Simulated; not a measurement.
# Lattice dynamics of EuSe (Fm-3m), part 2 of 3

Aim: the vibrations of EuSe (Fm-3m), their spectra, and whether the structure is stable.

DFT PBEsol+U, scalar-relativistic, plane waves, PAW.

So far. Step 3 (A magnetic order at the starting cell, 4 atoms): At this level the gap is 1.26 eV on the k-mesh of the self-consistent run, which can miss the band edges. The cell carries a net spin moment of 0.00 μB and an absolute one of 14.22 μB, so the moments cancel. Step 5 (The orders compared): The start carried on is the ferromagnetic one. The relaxed cell has a = 6.104 Å (conventional setting).

### 8. Relaxing to small forces for the phonons

Phonons need a cell at rest on their own settings, so the relaxation is repeated with tight tolerances on forces and stress on the k mesh and occupations of the first response run.

File input.yaml:

```yaml
crystal:
  lattice:
    - [0.0, 3.051959246, 3.051959246]
    - [3.051959246, 0.0, 3.051959246]
    - [3.051959246, 3.051959246, 0.0]
  atoms:
    - { symbol: Eu, position: [0.0, 0.0, 0.0], spin: 7.56 }
    - { symbol: Se, position: [0.5, 0.5, 0.5] }
kpoints:
  mp_grid: { grid: [8, 8, 8] }
hamiltonian:
  xc: pbesol
  hubbard: { sites: [{ species: Eu, l: f, u_eff: 6.0 }] }
scf:
  occupations: { method: gaussian, width: 0.02 }
output:
  forces: true
  stress: true
  eigenvalues: true
  populations: true
magnetization:
  spin_polarized: true
relax:
  adjacent_minimum: "off"
  f_tol: 0.001
  max_steps: 60
  cell: { stress_tol: 0.01 }
```

Run with:

```console
$ dft run input.yaml --threads 4 --pin off --max-ram 14336MiB --backend cpu --events-out ev --progress --plain --runs-dir out
```

Numbers of over 12 decimals in the logs are rounded to 6 here.

Log:

```text
[...]
Crystal: 2 atoms, lattice volume = 56.855 Å³
Basis set: ecut = 420 eV, 1139 PW (Γ), exchange–correlation on 60×60×60 points (8 copies of the dense FFT grid, shifted against one another)
Bands: 25, of which v1, the nominal top of the filled ones, is band 17 counted from 1 (16 counted from 0)
Symmetry: 48 space group operations
[...]
cell:  # Å, volume = 56.8933 Å³
    - [0, 3.052649, 3.052649]
    - [3.052649, 0, 3.052649]
    - [3.052649, 3.052649, 0]
  atoms:
    - { symbol: Eu, position: [0, 0, 0] }
    - { symbol: Se, position: [0.500000, 0.500000, 0.500000] }
--- Löwdin populations: 2 sites ---
  site symbol       q [e]    m [muB]
     0     Eu     16.7438     7.0854
     1     Se     16.2287    -0.0911
  spilling = 0.000833 (of n_electrons = 33.000000)
[key lines of the parts left out:]
SCF converged after 7 iterations
Magnetization: 7.0000 μB (20.0000 up, 13.0000 down)
Free energy (F): -14092.493673 eV
Fermi energy:    10.006265 eV
P = ⅓ Tr σ = -0.0079 GPa (-0.079 kbar)
```

Wall time 5.4 s (4 threads of Arm Neoverse V2, shared host); peak memory 0.46 GiB; 19 s of CPU time.

Little changed from the start: no atom moved by 0.005 Å and no cell edge by 0.1 %.

Numbers from this step:

```yaml
site_moments: 6.877, -0.06593 μB
pressure: -0.007933 GPa
gap_on_the_k_mesh: 0.4679 eV
volume_per_atom: 28.45 Å³
gap_by_spin: 0.4679, 1.926 eV
direct_gap_on_mesh: 1.013 eV
```

The forces vanish by symmetry and the pressure is -0.008 GPa, within the tolerances set. The cell now holds 28.45 Å³/atom.

### 9. Zone-centre response

The zone centre comes first: it holds the modes that light can see, as far as symmetry allows. The response to a homogeneous field gives the Born charges and the dielectric tensor.

input.yaml, the sections that differ from step 8:

```yaml
crystal:
  lattice:
    - [0.0, 3.0526493535, 3.0526493535]
    - [3.0526493535, 0.0, 3.0526493535]
    - [3.0526493535, 3.0526493535, 0.0]
  atoms:
    - { symbol: Eu, position: [0.0, 0.0, 0.0], spin: 7.56 }
    - { symbol: Se, position: [0.5, 0.5, 0.5] }
scf:
  occupations: { method: gaussian, width: 0.02 }
  convergence: { dr2_threshold: 1.0e-10 }
output:
  eigenvalues: true
  populations: true
phonons:
  method: dfpt
  dielectric: true
  rigid_motions: translations
# kpoints, hamiltonian, magnetization: as in step 8
# relax: removed
```

Log:

```text
[...]
Crystal: 2 atoms, lattice volume = 56.893 Å³
Basis set: ecut = 420 eV, 1139 PW (Γ), exchange–correlation on 60×60×60 points (8 copies of the dense FFT grid, shifted against one another)
Bands: 27, of which v1, the nominal top of the filled ones, is band 17 counted from 1 (16 counted from 0)
Symmetry: 48 space group operations
[...]
k-points: 29 of 512
[...]
SCF 1 converged in 6 iterations: F = -14092.493673 eV  dr2 = 4.71e-12
[...]
Bands: 25, of which v1, the nominal top of the filled ones, is band 17 counted from 1 (16 counted from 0)
k-points: 59 of 512 (irreducible under 8 space group operations, time reversal used)
[...]
SCF iter   1: F=—  HF=-14092.493673 eV  |F-HF|=—  |Δ(HF+E_count)|=         —  Δρ=4.98e-7 (↑4.98e-7 ↓2.91e-7)  dr2=5.87e-11  dr2_m=6.96e-11  M=7.000 μB ∫|m|=7.142 μB  β_m=0.30  ethr=2.14e-8  ⟨swp⟩=3.9  Hψ=22818  notcnv=0
eigensolver tolerance schedule: the retry pair's looser diagonalisation over-reported the residual by 120335.27 of it (diagonalisation noise at 4.91 of the residual, at the tolerance the schedule requests for it); recorded, not acted on — ethr = c·dr2/N_el stays at c = 1.0e-1
[...]
SCF iter   2: F=—  HF=-14092.493673 eV  |F-HF|=—  |Δ(HF+E_count)|=   1.16e-7  Δρ=2.69e-7 (↑2.48e-7 ↓2.69e-7)  dr2=4.43e-11  dr2_m=2.90e-11  M=7.000 μB ∫|m|=7.142 μB  β_m=0.28  ethr=1.00e-12  ⟨swp⟩=9.8  Hψ=17867  notcnv=0
SCF iter   3: F=-14092.493673 eV  HF=-14092.493673 eV  |F-HF|=3.64e-11  |Δ(HF+E_count)|=  9.09e-12  Δρ=2.11e-7 (↑1.94e-7 ↓2.11e-7)  dr2=9.91e-12  dr2_m=1.99e-11  M=7.000 μB ∫|m|=7.142 μB  ethr=1.00e-12  ⟨swp⟩=4.9  Hψ=12607  notcnv=0
SCF 2 converged in 3 iterations: F = -14092.493673 eV  dr2 = 9.91e-12
NSCF: frozen V_eff on 13 k-points
DFPT response loops at Γ: preconditioner auto → none (the input reference at scf.mixing.eps_inf says where Resta's filter doesn't serve); β = 0.30; Broyden in place of MSR1
── the response to a field inside a basis, on 8×8×8 k-points: an SCF that follows is theirs, and a resumed run solves both again ──
Bands: 21, of which v1, the nominal top of the filled ones, is band 17 counted from 1 (16 counted from 0)
k-points: 60 of 512 (irreducible under 12 space group operations)
[...]
Eigensolver: Dense (120 Hₖ)
SCF iter   1: F=—  HF=-14092.491665 eV  |F-HF|=—  |Δ(HF+E_count)|=         —  Δρ=5.61e-5 (↑5.61e-5 ↓4.81e-5)  dr2=1.27e-6  dr2_m=3.60e-7  M=7.000 μB ∫|m|=7.142 μB  β_m=0.30  ethr=1.00e-1
[...]
SCF iter   6: F=-14092.491666 eV  HF=-14092.491666 eV  |F-HF|=6.55e-11  |Δ(HF+E_count)|=  6.26e-10  Δρ=4.66e-7 (↑4.66e-7 ↓4.03e-7)  dr2=4.39e-11  dr2_m=5.83e-11  M=7.000 μB ∫|m|=7.142 μB  ethr=1.00e-12
SCF 1 converged in 6 iterations: F = -14092.491666 eV  dr2 = 4.39e-11
[...]
WARN: field response: ε∞ stands inside a basis, on 8×8×8 points; the force constants stand on the 8×8×8 k-mesh, whose period is 11.24 times the interband length at k = (0.0000, -0.5000, -0.5000) (spin ↑), direct gap 1.013 eV, under 14: take them and everything formed from them as unconverged, and compare with a denser kpoints.mp_grid
SCF converged after 3 iterations
Magnetization: 7.0000 μB (20.0000 up, 13.0000 down)
Absolute magnetization: 7.1371 μB (∫|ρ↑−ρ↓|, with the PAW one-centre terms)
[...]
Per-site moments (μB) at R_I (Å): [(6.876562, 1.259218), (-0.065928, 1.259218)]
Free energy (F): -14092.493673 eV
[...]
Internal energy: -14092.493673 eV  (E = F + TS)
E sigma→0 (E₀):  -14092.493673 eV
Fermi energy:    10.006268 eV
[...]
--- Band table (eV; the first three rows and the last of 118) ---
  k-point 0 ↑: bands = [... 13 lower, 8.3601, 8.5451, 8.5451, 8.5451, 9.7723, 9.7723, 9.7723, 11.6606, ... 4 higher]
  k-point 1 ↑: bands = [... 13 lower, 8.3719, 8.5236, 8.5236, 8.5459, 9.2161, 9.4345, 9.4345, 12.0433, ... 4 higher]
  k-point 2 ↑: bands = [... 13 lower, 8.3957, 8.4760, 8.4760, 8.5477, 8.7455, 8.9128, 8.9128, 12.3544, ... 4 higher]
  k-point 58 ↓: bands = [... 13 lower, 13.3923, 13.3923, 15.0847, 15.8027, 16.7945, 18.7545, 18.7545, 19.0324, ... 4 higher]
Occupation matrices written to <dir>
--- Phonons (Γ-DFPT): 2 representative perturbations + reference, on 59 of 512 k-points (Σ response iterations 21) ---
  k mesh reduced under 8 symmetry operations, with k and −k counted as one. Each operation leaves every solved perturbation unchanged. A smaller set is not considered because the run has a Hubbard term
  ASR residual: 6.335e-5 → 0.000e0 eV/Å²; symmetrization residual: 9.133e-8 eV/Å²
  ASR residual per site (eV/Å²): 6.33e-5 3.99e-5
  Γ frequencies (cm⁻¹): 0.00 0.00 0.00 124.43 124.43 124.43
  ε∞ (high-frequency dielectric tensor):
        7.444075    -0.000000     0.000000
       -0.000000     7.444075    -0.000000
        0.000000    -0.000000     7.444075
  ε⁰ (static dielectric tensor: ions relaxed, cell fixed):
       14.679008     0.000000    -0.000000
        0.000000    14.679008    -0.000000
       -0.000000    -0.000000    14.679008
  ε⁰ − ε∞ (ionic part):
        7.234933     0.000000    -0.000000
        0.000000     7.234933     0.000000
       -0.000000     0.000000     7.234933
  softest optical mode at Γ: 124.43 cm⁻¹; the repairs (sum rule, projections) moved no ω² at Γ by more than (0.37 cm⁻¹)²
  Born effective charges Z* (e; rows j = field, columns β = displacement):
    site 0:
         2.59439    0.00000   -0.00000
         0.00000    2.59439   -0.00000
        -0.00000   -0.00000    2.59439
    site 1:
        -2.59439   -0.00000    0.00000
        -0.00000   -2.59439    0.00000
         0.00000    0.00000   -2.59439
  Z* charge neutrality: 9.174e-4 e pre-enforcement
  solved inside a basis spanned on kpoints, on 8×8×8 k-points, its susceptibility summed on 12×12×12: ε∞ is read to err by 2.4e-2, Z* by 1.8e-2 e (field_mesh: kpoints solves on kpoints); Z* is corrected for what the basis lacks
  optical modes at Γ without the LO–TO term, one row a degenerate level:
      ω (cm⁻¹)  modes    IR ((D/Å)²/amu)
        124.43      3             8.9647
  optical modes at Γ + LO–TO along q̂ = [1.0000, 0.0000, 0.0000]:
      ω (cm⁻¹)  modes    IR ((D/Å)²/amu)
        124.43      2             5.9765
        174.74      1             2.9882
  optical modes at Γ + LO–TO along q̂ = [0.0000, 1.0000, 0.0000]:
      ω (cm⁻¹)  modes    IR ((D/Å)²/amu)
        124.43      2             5.9765
        174.74      1             2.9882
  optical modes at Γ + LO–TO along q̂ = [0.0000, 0.0000, 1.0000]:
      ω (cm⁻¹)  modes    IR ((D/Å)²/amu)
        124.43      2             5.9765
        174.74      1             2.9882
--- Löwdin populations: 2 sites ---
  site symbol       q [e]    m [muB]
     0     Eu     16.7438     7.0854
     1     Se     16.2287    -0.0911
  spilling = 0.000833 (of n_electrons = 33.000000)
```

Wall time 79 s (4 threads); peak memory 1 GiB.

In the SCF lines HF is the Harris–Foulkes energy and dr2 the Hartree energy of the density residual, in eV; the loop may stop once dr2 is under the threshold and the program's other checks hold. Hψ counts applications of the Hamiltonian.

Numbers from this step:

```yaml
sum_rule_residual_before_enforcement: 6.33e-5 eV/Å²
miss_of_the_charge_sum_rule: 9.17e-4 e
estimated_error_of_the_dielectric_tensor: 0.02396
estimated_error_of_the_born_charges: 0.01813 e
point_group: m-3m
highest_optical_mode_at_the_zone_centre_no_lo_to_term: 124.4 cm⁻¹
lowest_optical_zone_centre_mode: 124.4 cm⁻¹
mean_high_frequency_dielectric_constant: 7.444
largest_born_charge_third_of_the_trace: 2.594 e
mean_static_dielectric_constant: 14.68
top_of_the_zone_centre_spectrum_with_the_field: 174.7 cm⁻¹
```

Without the LO-TO term. Patterns of degenerate modes are one choice out of their space. Modes at Γ, with each element's share of the kinetic energy:

```tsv
mode	frequency (cm⁻¹)	symmetry	Eu %	Se %
1	0.0	acoustic	66	34
2	0.0	acoustic	66	34
3	0.0	acoustic	66	34
4	124.4	T1u	34	66
5	124.4	T1u	34	66
6	124.4	T1u	34	66
```

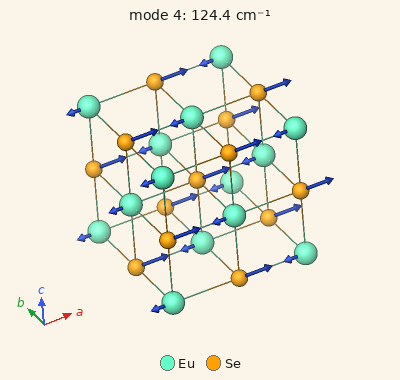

Displacement patterns of mode 4 at Γ; arrows are exaggerated. Some periodic images of atoms are drawn too.

Optical modes at the zone centre, without and with the macroscopic field of the longitudinal modes; each column is sorted by frequency, so a row need not hold one and the same mode. Modes with and without the field, by row:

```tsv
rank among optical modes	no field (cm⁻¹)	q along (1, 0, 0) (cm⁻¹)
1	124.4	124.4
2	124.4	124.4
3	124.4	174.7
```

Born charge (rows field, columns displacement) (e), principal values of the symmetric part by kind of site:

```tsv
atom	atoms with these values	low	middle	high	mean
Eu1	1	2.59	2.59	2.59	2.59
Se2	1	-2.59	-2.59	-2.59	-2.59
```

In full for Eu1:

```
2.59 0.00 0.00
0.00 2.59 0.00
0.00 0.00 2.59
```

High-frequency dielectric tensor:

```
7.44 0.00 0.00
0.00 7.44 0.00
0.00 0.00 7.44
```

Static dielectric tensor (ions relaxed, fixed cell):

```
14.68  0.00  0.00
 0.00 14.68  0.00
 0.00  0.00 14.68
```

Transverse modes. Infrared lines, with heights relative to the strongest:

```tsv
position (cm⁻¹)	label	relative intensity
124	T1u	100
```

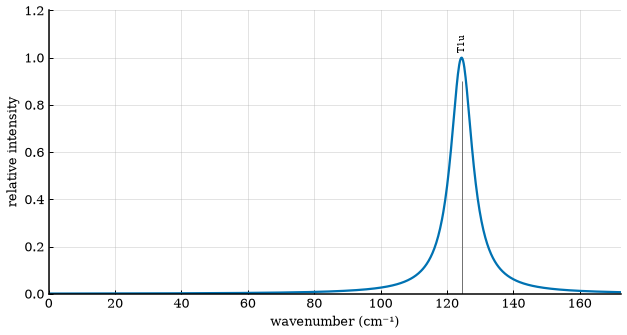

The infrared spectrum, broadened with Lorentzians of width 8 cm⁻¹; bars mark the lines.

Before it was imposed, the acoustic sum rule was missed by 6.3e-5 eV/Å² and the charge sum rule by 9.2e-4 e. Small misses are needed for a sound result but don't prove that mesh and cutoff are converged. The lowest optical mode is real, 124 cm⁻¹.

The log warns of the k mesh: “the force constants stand on the 8×8×8 k-mesh, whose period is 11.24 times the interband length at k = (0.0000, -0.5000, -0.5000) (spin ↑), direct gap 1.013 eV, under 14: take them and everything formed from them as unconverged”.

(Continued in part 3 of 3.)

[Logs are printed without paths, hosts, clocks, repeated set-up lines and the standing remarks that a program may print on its own settings, such as how far it seeks lower states.]

[Hosts, paths, dates, database ids (printed as entryN), source tags and the programs' standing remarks are cut or masked in the printed files.]
